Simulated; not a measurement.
# CO2 (carbon dioxide): PBE/STO-3G

Aim: the vertical ionisation energy of CO2 (carbon dioxide) at PBE/STO-3G, from 2 runs. 

Program for the calculation: unnamed code.

43 further runs of the same task are left out: 7 that didn't finish, 36 set aside as unsound or not needed.

**Measured values to compare with.**

From NIST CCCBDB, for the gas: vertical ionisation energy 13.78 eV.

The results are compared with them further down.

## (1) The molecule

The species is CO2 (3 atoms), meant as a singlet with charge 0. As SMILES, `O=C=O`. The shape is that of a PBE0-D4/def2-TZVP optimisation.

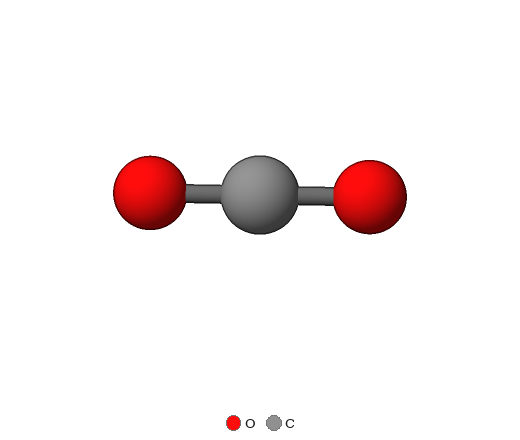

Viewed from a chosen angle; oxygen red, carbon grey.

## (2) The energy at PBE/STO-3G

The input, molecule.yaml:

```yaml
crystal:
  periodic: [false, false, false]
  atoms:
    - symbol: O
      position_ang: [0.371620, -1.091900, 0.088230]
    - symbol: C
      position_ang: [0.000120, 0.000050, 0.000070]
    - symbol: O
      position_ang: [-0.371750, 1.091850, -0.088290]
basis:
  gaussian: {orbitals: STO-3G}
accuracy: high
hamiltonian: {xc: pbe}
```

On the command line:

```sh
$ dft run molecule.yaml --threads 1 --pin off --max-ram 3480MiB --events-out events.jsonl --progress --plain --runs-dir runs
```

Log:

```text
Warning: RAYON_NUM_THREADS=1 ignored (pool sized by the plan → 1); use --threads N
Functional definition: PBE
  name "PBE"
  parameter kappa = 0.804
  parameter beta = 0.06672455060314922
  exchange = pbe_x(kappa = kappa, mu = beta*pi^2/3)
  correlation = pbe_c(beta = beta)
252 factors; integrals over basis functions are off by at most 2.2e-8 eV
mean field evaluation 1: about -5054.0883 eV, gradient 2.5e1 eV
mean field evaluation 2: about -5050.5096 eV, gradient 4.6e1 eV
mean field evaluation 4: about -5055.8173 eV, gradient 2.2e-2 eV
mean field evaluation 8: about -5055.7699 eV, gradient 4.0e-4 eV
mean field evaluation 16: about -5055.7699 eV, gradient 6.8e-8 eV
mean field -5055.76986844 eV, -185.7961157413 hartree, gradient 6.8e-8 eV, S^2 0.000000; 0 other end points of the search recorded, 0 dependent functions left out
reference -5055.76986927 eV, -185.7961157717 hartree; 11, 11 occupied and 4, 4 virtual orbitals, 252 factors
Total energy: -5055.76986927 eV, -185.7961157717 hartree
```

Run time: 0.47 s. Hardware: 1 thread of Intel Xeon Platinum 8488C (Sapphire Rapids), shared host.

## (3) The doublet cation at the same level

The input, job.yaml:

```yaml
crystal:
  periodic: [false, false, false]
  atoms:
    - {symbol: O, position_ang: [0.371620, -1.091900, 0.088230]}
    - {symbol: C, position_ang: [0.000120, 0.000050, 0.000070]}
    - {symbol: O, position_ang: [-0.371750, 1.091850, -0.088290]}
basis:
  gaussian: {orbitals: STO-3G}
accuracy: high
magnetization: {spin_polarized: true, initial_magnetization: 1}
total_charge: 1
hamiltonian: {xc: {name: PBE}}
```

On the command line:

```sh
$ dft run job.yaml --threads 1 --pin off --max-ram 3480MiB --events-out events.jsonl --progress --plain --runs-dir runs
```

Log, cut to the lines that bear on the results:

```text
Warning: RAYON_NUM_THREADS=1 ignored (pool sized by the plan → 1); use --threads N
[... 6 set-up lines as earlier in the session ...]
251 factors; integrals over basis functions are off by at most 2.2e-8 eV
mean field evaluation 1: about -5042.8462 eV, gradient 1.7e1 eV
mean field evaluation 2: about -5039.3461 eV, gradient 3.2e1 eV
mean field evaluation 4: about -5044.3899 eV, gradient 1.1e-1 eV
mean field evaluation 8: about -5044.3447 eV, gradient 3.4e-3 eV
mean field evaluation 16: about -5044.3447 eV, gradient 4.4e-8 eV
mean field evaluation 32: about -5044.3447 eV, gradient 8.7e-9 eV
mean field -5044.34468719 eV, -185.3762480746 hartree, gradient 9.4e-8 eV, S^2 0.761293; 3 other end points of the search recorded, 0 dependent functions left out
reference -5044.34468802 eV, -185.3762481051 hartree; 11, 10 occupied and 4, 5 virtual orbitals, 251 factors
Total energy: -5044.34468802 eV, -185.3762481051 hartree
```

Wall time 3.9 s (1 thread of Intel Xeon Platinum 8488C (Sapphire Rapids), shared host); peak memory 0.11 GiB.

## (4) Results

Level: PBE/STO-3G.

```
                                          quantity          value
                         singlet CO2: total energy  -185.79612 Eh
                      doublet cation: total energy  -185.37625 Eh
                              doublet cation: ⟨S²⟩          0.761
vertical ionisation energy (to the doublet cation)      11.425 eV
```

**Reading.** The vertical ionisation energy comes to 11.43 eV (1102 kJ/mol). The measured vertical value is 13.78 eV (NIST CCCBDB): this level is 2.35 eV (17 %) too low. In a minimal basis such a difference can be off by several eV, whatever the method.
